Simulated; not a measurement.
# Single-point calculation of CH2BSi

System: CH2BSi, multiplicity 2.
Method: UKS PBE-D4/def2-TZVPP.

The geometry is a minimum found at another level. The geometry comes from this level: PBE0-D4/def2-TZVP.

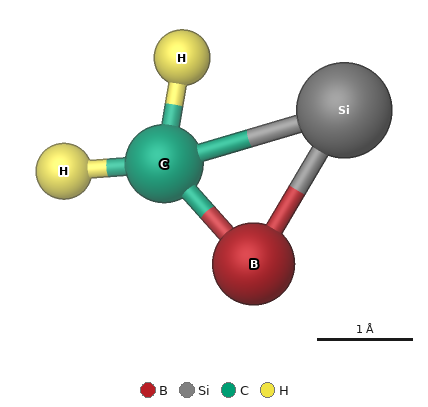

The structure as given in the input (ball-and-stick view, seen at a tilt). Bond lengths as drawn: B–C 1.46 Å, B–Si 1.88 Å, C–H 1.09 to 1.13 Å and C–Si 2.02 Å.

## Results in brief

```csv
quantity,value
outcome,converged
total energy,−9613.0536 eV
mean-field energy,−9612.9545 eV
dispersion energy,−0.0991 eV
⟨S²⟩,0.756
SCF solution under orbital rotations,stable
hardware,"2 threads of Intel Xeon, 31 GiB of memory available, shared host"
wall time,1.2 s (CPU time 2.3 s)
peak memory,0.22 GiB
```

## Input
```yaml
crystal:
  periodic: [false, false, false]
  atoms:
    - {symbol: B, position_ang: [-0.160404, -0.985198, 0.859287]}
    - {symbol: Si, position_ang: [1.499629, -0.161452, 0.550107]}
    - {symbol: C, position_ang: [-0.387993, 0.050136, -0.149841]}
    - {symbol: H, position_ang: [-1.314383, 0.330433, -0.652590]}
    - {symbol: H, position_ang: [0.363160, 0.766071, -0.606963]}
basis:
  gaussian: {orbitals: def2-TZVPP}
magnetization: {spin_polarized: true, initial_magnetization: 1}
hamiltonian: {xc: pbe, dispersion: d4}
```

Command:
```bash
dft run in.yaml --threads 2 --pin off --events-out ev --progress --plain --max-ram 4352MiB
```

## The program's output
```
Functional definition: PBE
  name "PBE"
  cite "Perdew, Burke & Ernzerhof, Phys. Rev. Lett. 77, 3865 (1996) doi:10.1103/PhysRevLett.77.3865"
  parent pbe
  parameter kappa = 0.804
  parameter beta = 0.06672455060314922
  exchange = pbe_x(kappa = kappa, mu = beta*pi^2/3)
  correlation = pbe_c(beta = beta)
755 factors; their error is unknown
mean field evaluation 1: about -9599.6302 eV, gradient 5.0e1 eV
mean field evaluation 2: about -9511.5346 eV, gradient 1.1e2 eV
mean field evaluation 4: about -9601.7232 eV, gradient 3.1e1 eV
mean field evaluation 8: about -9612.9705 eV, gradient 6.7e-1 eV
mean field evaluation 16: about -9612.9544 eV, gradient 3.9e-3 eV
mean field -9612.95443384 eV, -353.2695595491 hartree, gradient 5.7e-5 eV, S^2 0.755906; 0 other end points of the search recorded, 0 dependent functions left out
reference -9612.95446894 eV, -353.2695608391 hartree; 14, 13 occupied and 118, 119 virtual orbitals, 755 factors
Total energy: -9613.05358755 eV, -353.2732033808 hartree
```
